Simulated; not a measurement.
## Field-gradient calculation of Au$_{2}$S

Au$_{2}$S (Pn-3m, 6 atoms in the cell), computed with DFT, r2SCAN, plane-wave PAW, default files, scalar-relativistic, no spin polarisation.

The structure derives from an entry of the Crystallography Open Database. It belongs to a series of runs on one base structure; here: functional r2SCAN.

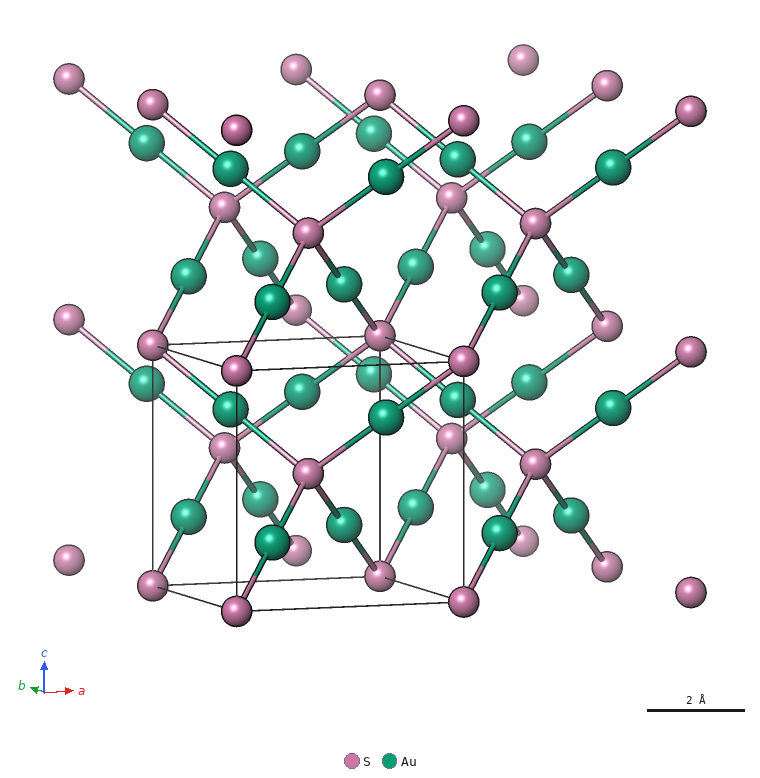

**Figure 1.** The structure (ball-and-stick view of the cell of the calculation, repeated 2 × 2 × 2, seen slightly off an axis). Near neighbours in the crystal (not all of them lie inside the picture): S has 4 Au at 2.17 Å; Au has 2 S at 2.17 Å.

### Input file
```yaml
crystal:
  lattice:
    - [5.02057, 0.0, 0.0]
    - [0.0, 5.02057, 0.0]
    - [0.0, 0.0, 5.02057]
  atoms:
    - { symbol: S, position: [0.0, 0.0, 0.0] }
    - { symbol: S, position: [0.5, 0.5, 0.5] }
    - { symbol: Au, position: [0.25, 0.25, 0.25] }
    - { symbol: Au, position: [0.25, 0.75, 0.75] }
    - { symbol: Au, position: [0.75, 0.75, 0.25] }
    - { symbol: Au, position: [0.75, 0.25, 0.75] }
kpoints:
  mp_grid: { grid: [7, 7, 7] }
scf:
  occupations: { method: fermi_dirac, width: 0.01 }
hamiltonian:
  xc: r2scan
  pseudopotentials: { kind: paw }
output:
  forces: true
  stress: true
  populations: true
  efg:
    quadrupole_moments_barn: { S: -0.0694, Au: 0.547 }
    contact_densities: true
```

Launch command:
```bash
dft run input.yaml --threads 1 --pin off --max-ram 3072MiB --backend cpu --events-out ev --progress --plain --runs-dir out
```

### What the program printed
```
Au: output.efg is read without spin–orbit coupling, which moves field gradients at and beside such atoms by some per cent and up to a factor of two; PAW files take it under magnetization.noncollinear and magnetization.spin_orbit
Engine: dft, aarch64-unknown-linux-gnu
Pseudopotentials: kind: paw
Pseudopotential: S, paw, valence charge 6, recommended cutoff 500 eV (meta_gga), S.paw
Pseudopotential: Au, paw, valence charge 19, recommended cutoff 500 eV (meta_gga), Au.paw
Functional definition: r2SCAN
  parameter k0 = 0.174
  parameter k1 = 0.065
  parameter a1 = 4.9479
  exchange = r2scan_x(k0 = k0, k1 = k1, a1 = a1)
  correlation = r2scan_c
Crystal: 6 atoms, lattice volume = 126.549 Å³
Basis set: ecut = 500 eV, 3191 PW (Γ), exchange–correlation on 160×160×160 points (64 copies of the dense FFT grid, shifted against one another)
Bands: 53, of which v1, the nominal top of the filled ones, is band 44 counted from 1 (43 counted from 0)
Symmetry: 48 space group operations
Space group: Pn-3m (ITA 224), of the structure as read, at distance tolerance 5.0e-5 Å
k-points: 20 of 343
Non-local potential: S, projectors of the file, l = 0: 2, l = 1: 2, l = 2: 2
Non-local potential: Au, projectors of the file, l = 0: 3, l = 1: 2, l = 2: 2, l = 3: 1
PAW form: soft (Blöchl's): semilocal exchange-correlation on the pseudo side does not see the compensation charge
PAW frozen core: S, regenerated for the run's functional (the file was generated under x = pbe(κ = 0.804, μ = 0.2195149727645171), c = pbe(β = 0.06672455060314922))
PAW frozen core: Au, regenerated for the run's functional (the file was generated under x = pbe(κ = 0.804, μ = 0.2195149727645171), c = pbe(β = 0.06672455060314922))
PAW one-centre angular grid: S, 302 points (default); XC on 160 Gauss nodes
PAW one-centre angular grid: Au, 590 points (default); XC on 160 Gauss nodes
Initial density: superposition of atomic densities (neutral atoms: chi_scale 0, normalization atom), corrected by the library's trained network
Initial wavefunctions: pseudopotential atomic-orbital guess
Functional: x = r2scan, c = r2scan; τ floored in thin density (d = 2e-4 eV/Å³)
SCF iter   1: F=—  HF=-54465.372092 eV  |F-HF|=—  |Δ(HF+E_count)|=         —  Δρ=9.51e-3  dr2=1.38e-1  dr2_τ=1.71e-1  ethr=1.77e-3  ⟨swp⟩=7.0  Hψ=4276  notcnv=0
preconditioner: auto → Resta (q_TF=auto, 2.568 Å⁻¹)  ε∞=6.6  [insulator: Δε(μ)=1.774 eV  Ē_g=10.421 eV  σ=0.010 eV  W_gap=1.00  n_scr=32 (ndim 8)  ℏωp=24.7 eV  f_vac=0.020  D(μ)=0.00/eV (n_scr^D=0)  ε∞_Penn≈6.6]
SCF iter   2: F=—  HF=-54465.381568 eV  |F-HF|=—  |Δ(HF+E_count)|=   9.48e-3  Δρ=3.15e-3  dr2=8.42e-3  dr2_τ=4.48e-3  ethr=1.56e-4  ⟨swp⟩=2.0  Hψ=1853  notcnv=0  defer=53
SCF iter   3: F=—  HF=-54465.383486 eV  |F-HF|=—  |Δ(HF+E_count)|=   1.92e-3  Δρ=1.44e-3  dr2=1.14e-3  dr2_τ=1.50e-4  ethr=9.56e-6  ⟨swp⟩=2.9  Hψ=1705  notcnv=0  defer=53
SCF iter   4: F=—  HF=-54465.384011 eV  |F-HF|=—  |Δ(HF+E_count)|=   5.25e-4  Δρ=2.36e-4  dr2=4.78e-5  dr2_τ=4.63e-6  ethr=1.30e-6  ⟨swp⟩=2.0  Hψ=2005  notcnv=0  defer=53
SCF iter   5: F=—  HF=-54465.384024 eV  |F-HF|=—  |Δ(HF+E_count)|=   1.26e-5  Δρ=5.15e-5  dr2=3.71e-6  dr2_τ=2.64e-7  ethr=5.44e-8  ⟨swp⟩=2.3  Hψ=1665  notcnv=0  defer=53
SCF iter   6: F=—  HF=-54465.384025 eV  |F-HF|=—  |Δ(HF+E_count)|=   1.66e-6  Δρ=1.23e-5  dr2=1.48e-7  dr2_τ=1.36e-8  ethr=4.21e-9  ⟨swp⟩=2.0  Hψ=1562  notcnv=0  defer=53
SCF iter   7: F=-54465.384025 eV  HF=-54465.384025 eV  |F-HF|=4.34e-9  |Δ(HF+E_count)|=   7.04e-9  Δρ=3.06e-6  dr2=1.28e-8  dr2_τ=8.50e-10  ethr=1.14e-10  ⟨swp⟩=9.8  Hψ=4170  notcnv=0
SCF 1 converged in 7 iterations: F = -54465.384025 eV  dr2 = 1.28e-8
  greatest PAW one-centre occupation: 1.002 electrons in one spin orbital (limit 2), on the Au atom at site 2 (counted from 0), in its partial waves of l = 0
SCF converged after 7 iterations
Free energy (F): -54465.384025 eV
Harris-Foulkes:  -54465.384025 eV  (|F-HF|=4.34e-9)
Internal energy: -54465.384025 eV  (E = F + TS)
E sigma→0 (E₀):  -54465.384025 eV
Fermi energy:    12.205329 eV
--- Per-component energies (eV) ---
  E_band       = -1483.641204
  E_kinetic    = 2656.754653
  E_local      = -10100.046495  (includes V_loc(G=0)·N_el)
  E_nonlocal   = 353.407608
  E_hartree    = 4226.047910
  E_xc         = -1062.359779
  E_vxc        = -1428.306754  (∫ρ·V_xc dr)
  E_paw        = -40143.808140  (= ΣΔE_a)
  E_vpaw       = -1512.697718  (= ΣTr[D̂ρ^β])
  E_aug_tail   = 0.003041  (compensation charges beyond the density's cutoff)
  E_vtau       = 95.137519  (kinetic-family band-sum trace: ∫τ·v_τ [+ j·A + Jᵃ·Aᵃ] dr)
  E_ewald      = -10394.457996
  E_core_change = -0.924828  (= ΣΔE_core)
  E_smearing   = -0.000000  (= −TS)
  E_closure    = -0.000000  (closes the sum)
  Σ components = -54465.384025   (vs F -54465.384025, Δ=0.00e0)
--- Forces (eV/Å), atoms counted from 1 ---
  atom   1  S     -0.00000000    -0.00000000     0.00000000
  atom   2  S      0.00000000    -0.00000000     0.00000000
  atom   3  Au     0.00000000    -0.00000000     0.00000000
  atom   4  Au     0.00000000    -0.00000000     0.00000000
  atom   5  Au     0.00000000     0.00000000     0.00000000
  atom   6  Au     0.00000000     0.00000000     0.00000000
  max |Σ_I F_I| component: 1.85e-17 eV/Å
--- Stress (GPa, compression-positive) ---
       17.258066      -0.000000       0.000000
        0.000000      17.258066       0.000000
        0.000000       0.000000      17.258066
  P = ⅓ Tr σ = 17.2581 GPa (172.581 kbar)
--- PAW observables at the nuclei: V_zz in 10²¹ V/m², potentials from the cell's mean, atoms counted from 1 ---
  atom   1  S  V_zz =    +0.000000   η = 0.0000   by run symmetry: forbidden   C_q = -0.0000 MHz
            electrostatic potential = -1637.898103 V   contact ρ = 19732.376218 e/Å³
  atom   2  S  V_zz =    +0.000000   η = 0.0000   by run symmetry: forbidden   C_q = -0.0000 MHz
            electrostatic potential = -1637.898103 V   contact ρ = 19732.376218 e/Å³
  atom   3  Au V_zz =   -69.576833   η = 0.0000   by run symmetry: allowed   C_q = -920.2511 MHz
            electrostatic potential = -16453.642473 V   contact ρ = 13073105.477423 e/Å³
  atom   4  Au V_zz =   -69.576833   η = 0.0000   by run symmetry: allowed   C_q = -920.2511 MHz
            electrostatic potential = -16453.642473 V   contact ρ = 13073105.477423 e/Å³
  atom   5  Au V_zz =   -69.576833   η = 0.0000   by run symmetry: allowed   C_q = -920.2511 MHz
            electrostatic potential = -16453.642473 V   contact ρ = 13073105.477423 e/Å³
  atom   6  Au V_zz =   -69.576833   η = 0.0000   by run symmetry: allowed   C_q = -920.2511 MHz
            electrostatic potential = -16453.642473 V   contact ρ = 13073105.477423 e/Å³
--- Band table (eV; the first three rows and the last of 20) ---
  k-point 0: bands = ["-95.3602", "-95.3597", "-95.3597", "-95.3597", "-46.6812", "-46.6610", "-46.6610", "-46.6610", "-46.0421", "-46.0421", "-46.0331", "-46.0331", "-46.0331", "-46.0299", "-46.0299", "-46.0299", "-4.6006", "-2.5390", "3.1168", "3.1168", "3.1168", "6.6354", "6.9016", "6.9016", "6.9788", "6.9788", "6.9788", "7.8973", "7.8973", "7.8973", "8.3169", "8.3169", "8.4660", "8.4660", "8.4660", "8.4689", "8.4689", "8.4689", "9.1995", "9.1995", "9.1995", "11.3508", "11.3508", "11.3508", "13.0555", "13.0555", "14.9086", "19.0131", "19.0131", "19.0131", "19.4598", "19.4598", "19.4598"]
  k-point 1: bands = ["-95.3602", "-95.3597", "-95.3597", "-95.3597", "-46.6802", "-46.6620", "-46.6610", "-46.6610", "-46.0417", "-46.0415", "-46.0335", "-46.0330", "-46.0330", "-46.0305", "-46.0300", "-46.0300", "-4.5232", "-2.6841", "3.1861", "3.1861", "3.3190", "6.5896", "6.5896", "6.6484", "6.7550", "6.9600", "7.0356", "7.8769", "7.8769", "7.9002", "8.3376", "8.3432", "8.3828", "8.4272", "8.4674", "8.4674", "8.9555", "8.9555", "9.0855", "9.1747", "9.1747", "10.5909", "11.3020", "11.3020", "13.3634", "14.0323", "15.0914", "18.1210", "18.1210", "18.7846", "18.9304", "19.8128", "19.8128"]
  k-point 2: bands = ["-95.3601", "-95.3598", "-95.3597", "-95.3597", "-46.6774", "-46.6648", "-46.6610", "-46.6610", "-46.0404", "-46.0398", "-46.0348", "-46.0327", "-46.0327", "-46.0322", "-46.0304", "-46.0304", "-4.2976", "-3.0507", "3.3685", "3.3685", "3.8540", "5.9545", "5.9545", "6.1048", "6.9816", "7.1326", "7.1836", "7.9440", "7.9440", "7.9462", "8.1235", "8.3230", "8.3288", "8.4191", "8.4685", "8.4685", "8.8729", "9.0720", "9.0720", "9.5528", "9.7696", "9.7696", "11.1641", "11.1641", "14.1601", "15.6078", "15.7074", "17.2305", "17.2305", "17.7870", "18.1628", "19.2260", "19.2260"]
  k-point 19: bands = ["-95.3599", "-95.3598", "-95.3598", "-95.3598", "-46.6810", "-46.6616", "-46.6608", "-46.6608", "-46.0410", "-46.0410", "-46.0407", "-46.0307", "-46.0307", "-46.0298", "-46.0298", "-46.0297", "-4.3957", "-2.7345", "3.2277", "3.2277", "3.3504", "6.6314", "6.6994", "6.6994", "7.1084", "7.1084", "7.3149", "7.3804", "7.3804", "8.1244", "8.1244", "8.1500", "8.2012", "8.2136", "8.2136", "8.6184", "8.6883", "8.6883", "9.0993", "9.0993", "10.3018", "10.4346", "10.4392", "10.4392", "14.7580", "15.0746", "15.0746", "17.7622", "17.8123", "17.8123", "19.0434", "19.5692", "19.8613"]
--- Löwdin populations: 6 sites ---
  site symbol       q [e]
     0      S      6.3161
     1      S      6.3161
     2     Au     18.7222
     3     Au     18.7222
     4     Au     18.7222
     5     Au     18.7222
  spilling = 0.005444 (of n_electrons = 88.000000)
```

### File populations.tsv
```
# site	symbol	l	j	q
# orbitals = lowdin
# n_electrons = 88.000000
# spilling = 0.005444
0	S	0_3S	-	1.646626
0	S	1_3P	-	4.669449
1	S	0_3S	-	1.646626
1	S	1_3P	-	4.669449
2	Au	0_5S	-	1.991530
2	Au	0_6S	-	1.076272
2	Au	1_5P	-	5.997917
2	Au	2_5D	-	9.656473
3	Au	0_5S	-	1.991530
3	Au	0_6S	-	1.076272
3	Au	1_5P	-	5.997917
3	Au	2_5D	-	9.656473
4	Au	0_5S	-	1.991530
4	Au	0_6S	-	1.076272
4	Au	1_5P	-	5.997917
4	Au	2_5D	-	9.656473
5	Au	0_5S	-	1.991530
5	Au	0_6S	-	1.076272
5	Au	1_5P	-	5.997917
5	Au	2_5D	-	9.656473
```

### Summary

```tsv
quantity	value
outcome	converged
space group (tolerance 0.01 Å)	Pn-3m (224)
electrons treated	88
free energy	−54465.3840 eV
Fermi energy	12.205 eV
gap on the k-point mesh	1.70 eV
pressure	17.26 GPa
field gradient V_zz (10²¹ V/m²)	S 0.0000, S 0.0000, Au −69.58, Au −69.58, Au −69.58, Au −69.58
largest force (length of the vector)	under 0.001 eV/Å
hardware	1 thread of Arm Neoverse V2, 24 GiB of memory available, shared host
wall time	19 s
peak memory	0.72 GiB
```

### Remarks

Warnings of the run: the field gradients leave out spin–orbit coupling. Spin–orbit coupling is left out, which matters for Au. The cell is under a pressure of 17.3 GPa at this level, so it is not at its equilibrium volume.
